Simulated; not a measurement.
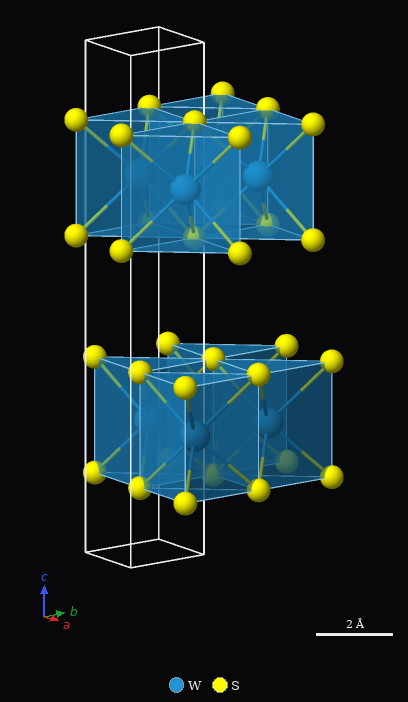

Fig. 1: The structure (polyhedral view of the cell of the calculation, repeated 2 × 2 × 1, seen slightly off an axis; polyhedra are completed across the faces of the cell).

WS₂: single-point calculation

The run: single-point calculation of WS₂ (P6₃/mmc, 6 atoms in the cell). Method and program: DFT, r2SCAN, plane waves, PAW, no spin polarisation.

The structure derives from an entry of the Crystallography Open Database. Some settings of this run were made unusual or wrong on purpose.

### Log
```
Warning: basis.ecutwfc = 80 eV is below the records' recommended 500 eV, and the density's cutoff is lower with it unless basis.ecutrho_ratio is high enough to keep the records' density cutoff: compare with a run at a higher cutoff
Engine: dft, aarch64-unknown-linux-gnu
Pseudopotentials: kind: paw
Pseudopotential: W, paw, valence charge 14, recommended cutoff 500 eV (meta_gga), W.paw
Pseudopotential: S, paw, valence charge 6, recommended cutoff 500 eV (meta_gga), S.paw
Functional definition: r2SCAN
  parameter k0 = 0.174
  parameter k1 = 0.065
  parameter a1 = 4.9479
  exchange = r2scan_x(k0 = k0, k1 = k1, a1 = a1)
  correlation = r2scan_c
Crystal: 6 atoms, lattice volume = 121.392 Å³
Basis set: ecut = 80 eV, 207 PW (Γ), exchange–correlation on 40×40×180 points (64 copies of the dense FFT grid, shifted against one another)
Bands: 32, of which v1, the nominal top of the filled ones, is band 26 counted from 1 (25 counted from 0)
Symmetry: 24 space group operations
Space group: P63/mmc (ITA 194), of the structure as read, at distance tolerance 5.0e-5 Å
k-points: 57 of 576
Non-local potential: W, projectors of the file, l = 0: 3, l = 1: 2, l = 2: 2, l = 3: 1
Non-local potential: S, projectors of the file, l = 0: 2, l = 1: 2, l = 2: 2
PAW form: soft (Blöchl's): semilocal exchange-correlation on the pseudo side does not see the compensation charge
PAW frozen core: W, regenerated for the run's functional (the file was generated under x = pbe(κ = 0.804, μ = 0.2195149727645171), c = pbe(β = 0.06672455060314922))
PAW frozen core: S, regenerated for the run's functional (the file was generated under x = pbe(κ = 0.804, μ = 0.2195149727645171), c = pbe(β = 0.06672455060314922))
PAW one-centre angular grid: W, 590 points (default); XC on 160 Gauss nodes
PAW one-centre angular grid: S, 302 points (default); XC on 160 Gauss nodes
Initial density: superposition of atomic densities (neutral atoms: chi_scale 0, normalization atom), corrected by the library's trained network
Initial wavefunctions: pseudopotential atomic-orbital guess
Functional: x = r2scan, c = r2scan; τ floored in thin density (d = 2e-4 eV/Å³)
SCF iter   1: F=—  HF=-24188.864284 eV  |F-HF|=—  |Δ(HF+E_count)|=         —  Δρ=3.16e-1  dr2=1.39e2  dr2_τ=3.54e1  ethr=1.77e-3  ⟨swp⟩=8.0  Hψ=8795  notcnv=0
preconditioner: auto → Resta (q_TF=auto, 2.369 Å⁻¹)  ε∞=4.1  [insulator: Δε(μ)=0.105 eV  Ē_g=11.394 eV  σ=0.020 eV  W_gap=1.00  n_scr=28 (ndim 8)  ℏωp=20.2 eV  f_vac=0.112  D(μ)=0.00/eV (n_scr^D=0)  ε∞_Penn≈4.1  vacuum switching on, ρ_ref=9.4e-3 e/Å³]
SCF iter   2: F=—  HF=-24132.399699 eV  |F-HF|=—  |Δ(HF+E_count)|=    5.65e1  Δρ=1.90e-1  dr2=4.10e1  dr2_τ=4.22e-1  ethr=1.77e-3  ⟨swp⟩=4.2  Hψ=5217  notcnv=0  defer=99
SCF iter   3: F=—  HF=-24108.477536 eV  |F-HF|=—  |Δ(HF+E_count)|=    2.39e1  Δρ=3.29e-2  dr2=9.71e-1  dr2_τ=3.04e-2  ethr=1.77e-3  ⟨swp⟩=5.2  Hψ=5693  notcnv=0  defer=106
SCF iter   4: F=—  HF=-24108.268589 eV  |F-HF|=—  |Δ(HF+E_count)|=   2.09e-1  Δρ=3.24e-3  dr2=2.47e-2  dr2_τ=4.43e-3  ethr=1.77e-3  ⟨swp⟩=2.4  Hψ=3239  notcnv=0  defer=53
automatic band count: iteration 4 solves 31 bands in place of 32: the levels show a gap, and the empty bands left out lie too high to hold charge; the band table lists the bands solved (type scf.n_extra_bands for more)
SCF iter   5: F=—  HF=-24108.265844 eV  |F-HF|=—  |Δ(HF+E_count)|=   2.75e-3  Δρ=1.52e-3  dr2=4.40e-3  dr2_τ=1.20e-4  ethr=4.75e-5  ⟨swp⟩=4.9  Hψ=3539  notcnv=0  defer=62
SCF iter   6: F=—  HF=-24108.265431 eV  |F-HF|=—  |Δ(HF+E_count)|=   4.13e-4  Δρ=2.24e-4  dr2=6.64e-5  dr2_τ=3.35e-6  ethr=8.46e-6  ⟨swp⟩=2.3  Hψ=2729  notcnv=0  defer=55
SCF iter   7: F=—  HF=-24108.265458 eV  |F-HF|=—  |Δ(HF+E_count)|=   2.71e-5  Δρ=4.57e-5  dr2=3.40e-6  dr2_τ=8.15e-8  ethr=1.28e-7  ⟨swp⟩=2.3  Hψ=2887  notcnv=0
automatic band count: iteration 7 solves 30 bands in place of 31: the levels show a gap, and the empty bands left out lie too high to hold charge; the band table lists the bands solved (type scf.n_extra_bands for more)
SCF iter   8: F=—  HF=-24108.265460 eV  |F-HF|=—  |Δ(HF+E_count)|=   1.75e-6  Δρ=7.33e-6  dr2=1.09e-7  dr2_τ=1.38e-9  ethr=6.54e-9  ⟨swp⟩=2.1  Hψ=2863  notcnv=0
SCF iter   9: F=-24108.265460 eV  HF=-24108.265460 eV  |F-HF|=1.59e-9  |Δ(HF+E_count)|=   2.12e-8  Δρ=1.27e-6  dr2=3.40e-9  dr2_τ=7.11e-11  ethr=1.92e-10  ⟨swp⟩=8.6  Hψ=7909  notcnv=0
SCF 1 converged in 9 iterations: F = -24108.265460 eV  dr2 = 3.40e-9
  greatest PAW one-centre occupation: 1.186 electrons in one spin orbital (limit 2), on the W atom at site 1 (counted from 0), in its partial waves of l = 1
```

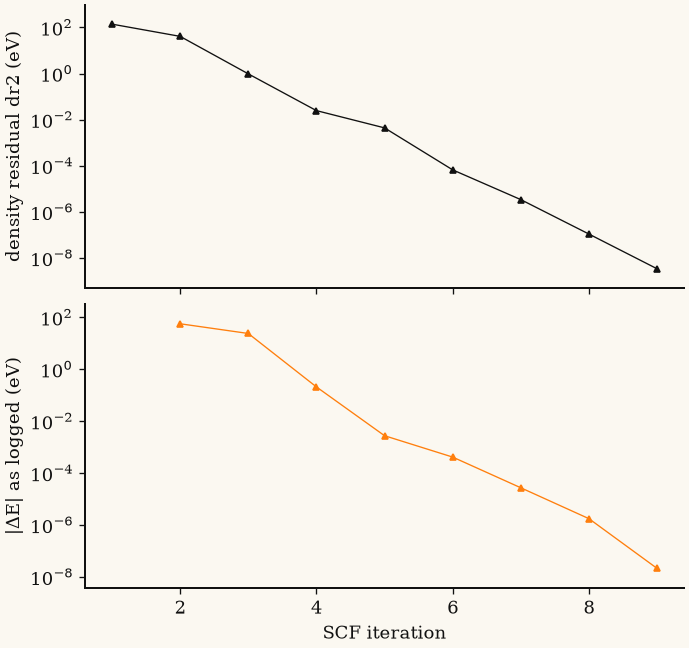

Fig. 2: Convergence of the self-consistent field: density residual dr2 and size of the energy change against the SCF iteration. The residual falls at every step.

```
SCF converged after 9 iterations
Free energy (F): -24108.265460 eV
Harris-Foulkes:  -24108.265460 eV  (|F-HF|=1.59e-9)
Internal energy: -24108.265460 eV  (E = F + TS)
E sigma→0 (E₀):  -24108.265460 eV
Fermi energy:    11.989744 eV
--- Per-component energies (eV) ---
  E_band       = -582.967149
  E_kinetic    = 1109.165699
  E_local      = -3833.623844  (includes V_loc(G=0)·N_el)
  E_nonlocal   = 102.774699
  E_hartree    = 1505.457275
  E_xc         = -801.917651
  E_vxc        = -820.604033  (∫ρ·V_xc dr)
  E_paw        = -19524.668373  (= ΣΔE_a)
  E_vpaw       = -192.422868  (= ΣTr[D̂ρ^β])
  E_aug_tail   = 0.014317  (compensation charges beyond the density's cutoff)
  E_vtau       = 40.815153  (kinetic-family band-sum trace: ∫τ·v_τ [+ j·A + Jᵃ·Aᵃ] dr)
  E_ewald      = -2663.852616
  E_core_change = -1.614965  (= ΣΔE_core)
  E_smearing   = -0.000000  (= −TS)
  E_closure    = 0.000000  (closes the sum)
  Σ components = -24108.265460   (vs F -24108.265460, Δ=0.00e0)
--- Forces (eV/Å), atoms counted from 1 ---
  atom   1  W     -0.00000000     0.00000000     0.00000000
  atom   2  W     -0.00000000    -0.00000000     0.00000000
  atom   3  S     -0.00000000     0.00000000     0.43691060
  atom   4  S      0.00000000    -0.00000000     0.43691060
  atom   5  S      0.00000000     0.00000000    -0.43691060
  atom   6  S      0.00000000    -0.00000000    -0.43691060
  max |Σ_I F_I| component: 5.55e-17 eV/Å
--- Stress (GPa, compression-positive) ---
       10.069769       0.000000       0.000000
       -0.000000      10.069769       0.000000
        0.000000       0.000000     -12.027463
  P = ⅓ Tr σ = 2.7040 GPa (27.040 kbar)
--- Band table (eV; the first three rows and the last of 57) ---
  k-point 0: bands = ["-90.0161", "-89.6554", "-33.1475", "-33.1475", "-32.9140", "-32.5780", "-32.5780", "-30.8146", "-6.5634", "-6.5436", "-3.5818", "-3.3971", "2.3946", "2.7207", "6.8586", "6.8586", "6.8845", "6.8845", "8.1573", "8.8929", "8.8929", "9.1096", "9.4364", "9.4364", "10.2680", "10.8133", "13.0941", "13.0941", "13.1958", "13.1958"]
  k-point 1: bands = ["-89.4381", "-89.1972", "-31.7935", "-31.0516", "-31.0516", "-30.8769", "-30.8769", "-30.1058", "-6.5420", "-6.4981", "-3.5169", "-3.3580", "2.7766", "2.9014", "7.2299", "7.2299", "7.2511", "7.2511", "8.2923", "9.0078", "9.4577", "9.4577", "9.5600", "9.5600", "10.7933", "10.8361", "13.4543", "13.4543", "13.6172", "13.6172"]
  k-point 2: bands = ["-89.5660", "-89.5660", "-32.4614", "-32.4614", "-31.2224", "-31.2224", "-31.2224", "-31.2224", "-6.5335", "-6.5335", "-3.5192", "-3.5192", "2.8057", "2.8057", "7.2092", "7.2092", "7.2092", "7.2092", "8.3187", "8.3187", "9.4242", "9.4242", "9.4242", "9.4242", "10.4975", "10.4975", "13.3145", "13.3145", "13.3145", "13.3145"]
  k-point 56: bands = ["-89.7953", "-89.7953", "-33.3885", "-33.3885", "-31.8264", "-31.8264", "-31.7180", "-31.7180", "-3.2712", "-3.2712", "-2.6482", "-2.6482", "3.1142", "3.1142", "3.7943", "3.7943", "6.6410", "6.6410", "6.9377", "6.9377", "7.5138", "7.5138", "8.0493", "8.0493", "11.2374", "11.2374", "12.7306", "12.7306", "14.5549", "14.5549"]
```

The run was set up as follows.

### Input file
```yaml
crystal:
  lattice:
    - [3.1878293114, 0.0, 0.0]
    - [-1.5939146557, 2.7607411666, 0.0]
    - [0.0, 0.0, 13.7933367373]
  atoms:
    - { symbol: W, position: [0.3333333333, 0.6666666667, 0.25] }
    - { symbol: W, position: [0.6666666667, 0.3333333333, 0.75] }
    - { symbol: S, position: [0.3333333333, 0.6666666667, 0.6370297788] }
    - { symbol: S, position: [0.6666666667, 0.3333333333, 0.1370297788] }
    - { symbol: S, position: [0.3333333333, 0.6666666667, 0.8629702212] }
    - { symbol: S, position: [0.6666666667, 0.3333333333, 0.3629702212] }
basis:
  ecutwfc: "80 eV"
kpoints:
  mp_grid: { grid: [12, 12, 4] }
hamiltonian:
  xc: r2scan
scf:
  occupations: { method: gaussian, width: 0.02 }
  max_iter: 100
output:
  forces: true
  eigenvalues: true
  stress: true
```

Launched with:
```bash
dft run input.yaml --threads 2 --pin off --max-ram 5120MiB --backend cpu --events-out ev --progress --plain --runs-dir out
```

### Outcome

```json
{"quantity": "outcome", "value": "converged"}
{"quantity": "space group (tolerance 0.01 Å)", "value": "P6₃/mmc (194)"}
{"quantity": "electrons treated", "value": "52"}
{"quantity": "free energy", "value": "−24108.2655 eV"}
{"quantity": "Fermi energy", "value": "11.990 eV"}
{"quantity": "gap on the k-point mesh", "value": "1.17 eV"}
{"quantity": "pressure", "value": "2.70 GPa"}
{"quantity": "largest force (length of the vector)", "value": "0.437 eV/Å"}
{"quantity": "hardware", "value": "2 threads of Arm Neoverse V1, 24 GiB of memory available, shared host"}
{"quantity": "wall time", "value": "2 s (CPU time 3.8 s)"}
{"quantity": "peak memory", "value": "0.3 GiB"}
```

### What went wrong

The input was spoiled on purpose: a cutoff far too low (`basis.ecutwfc`). The plane-wave basis is far from complete, so energies, forces and above all the stress are wrong. The run converged all the same; its numbers are those of the faulty input and shouldn't be used. Warnings of the run: the cutoff is below the recommended one.
